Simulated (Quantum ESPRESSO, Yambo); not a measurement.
In doubt: a PseudoDojo file used here is known to give poor structures and forces, which bears on pressures, cells, forces and phonons.

Related calculations, starting from Cu2O (Cuprite).

The database entry behind the starting cell differs from later determinations by our own check (0.1 to 0.3 % short, probably kX units), so it need not match the best structure at ambient conditions.

```xyz
6
Lattice="4.2600 0.0000 0.0000 0.0000 4.2600 0.0000 0.0000 0.0000 4.2600" Properties=species:S:1:pos:R:3 pbc="T T T"
Cu    1.0650    1.0650    1.0650
Cu    1.0650    3.1950    3.1950
Cu    3.1950    3.1950    1.0650
Cu    3.1950    1.0650    3.1950
O     0.0000    0.0000    0.0000
O     2.1300    2.1300    2.1300
```

The cell and positions come from the Crystallography Open Database and are kept as given unless a step says otherwise.

G0W0 on LDA (4×4×4 mesh, Godby-Needs plasmon pole) with the screening cutoff raised and the other setting held. Program: Yambo 5.3.0.

| run | 1000 × cutoff^(−3/2) (eV^(−3/2)) | G0W0 gap (eV) |
| --- | --- | --- |
| 125 bands, screening to 258.5 eV | 0.2406 | 1.389 |
| 125 bands, screening to 163.3 eV | 0.4792 | 1.361 |
| 125 bands, screening to 81.6 eV | 1.357 | 1.351 |
| 125 bands, screening to 54.4 eV | 2.492 | 1.327 |

Fit the values against 1000 × cutoff^(−3/2) by a straight line and predict the withheld run, 125 bands, screening to 204.1 eV (1000 × cutoff^(−3/2) = 0.343). How good is the prediction?

Least squares: the means are x = 1.142 and y = 1.357 eV; Σ(x − x̄)(y − ȳ) = -0.07276 and Σ(x − x̄)² = 3.121, so the slope is -0.02331.

G0W0: 1.384 −0.0233 x eV, with an r.m.s. residual of 0.008 eV. It predicts 1.376 eV; the run gave 1.369 eV, a miss of −0.007 eV, 11 % of the range of the series. The form holds roughly.

With all rows in place the slope between neighbours lies between -0.1967 and -0.01136, so the series is no line and its intercept is not to be trusted; the two rows nearest to it give 1.436 eV.

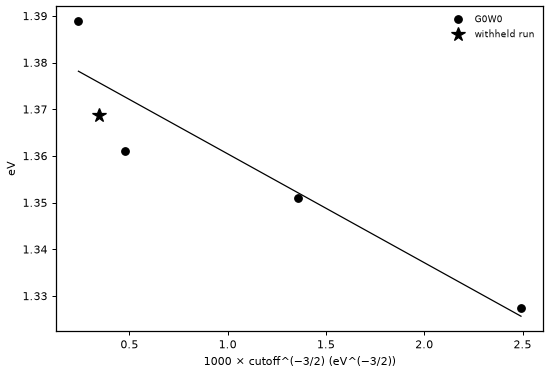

The fit and the withheld run.

Bands and cutoff are coupled, so one setting never gives the basis limit.

Limits: not at the basis limit; d shell near the gap, gap tends to lie low; coarse k mesh.

Wall times in the study that this comes from, which may hold more runs than are used here (LDA, Cu2O, 6 atoms, cutoff 76 Ry), on shared hosts:

| program | run | k-mesh | bands | hardware | wall time |
| --- | --- | --- | --- | --- | --- |
| Quantum ESPRESSO's pw.x | SCF | 6×6×6 | – | 8 MPI ranks of Arm Neoverse V2 | 16 s |
| Quantum ESPRESSO's pw.x | states at fixed density | 4×4×4 | 366 | 8 MPI ranks of Arm Neoverse V2 | 47 s |

Each time is that of one step. Some steps read the files of earlier runs, which need not all be listed here.

[Paths, hosts, dates, memory and timing lines, banners, echoed tables and standing remarks are left out of the program output.]

[Logs are printed without paths, hosts, clocks, repeated set-up lines and the standing remarks that a program may print on its own settings, such as how far it seeks lower states.]

[Runs of the session that timed out or met a known fault of the program may be left out.]

[Hosts, paths, dates, database ids (printed as entryN), source tags and the programs' standing remarks are cut or masked in the printed files.]

[This study's Quantum ESPRESSO runs used version 7.5.]
